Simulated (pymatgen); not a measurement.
# X-ray powder lines of MgCr₂O₄

MgCr₂O₄ (space group I4₁/amd, No. 141); a = 5.892 Å and c = 8.317 Å. This is a computed pattern, not a measured one: kinematic X-ray intensities for Cu Kα radiation (1.5418 Å) from 0° to 70°, with B factors of 0.7 to 0.9 Å² and neutral spherical atoms. Lines under 0.5 % of the strongest are left out.

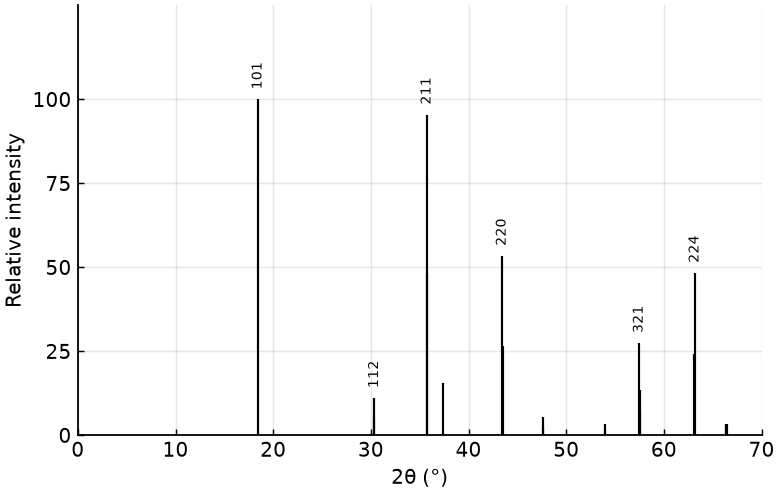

The strongest line is (101) at 2θ = 18.45°, which by Bragg's law belongs to a spacing of 4.808 Å. The next strongest, (211) at 35.75°, reaches 95 % of it. Eight lines reach a fifth of the strongest: (101), (211), (103), (220), (004), (321), (400) and (224). No line with an odd h + k + l appears, since the cell is body-centred.

The nine strongest lines:

```
2θ (°)  d (Å)  hkl  planes  relative intensity
 18.45  4.808  101       8                 100
 35.75  2.512  211      16                  95
 35.80  2.509  103       8                  48
 37.41  2.404  202       8                  16
 43.44  2.083  220       4                  53
 43.53  2.079  004       2                  27
 57.47  1.603  321      16                  27
 63.12  1.473  400       4                  24
 63.18  1.472  224       8                  48
```

The run (pymatgen, X-ray powder pattern, MgCr2O4) took 2 s on 1 thread of Arm Neoverse N1, shared host.
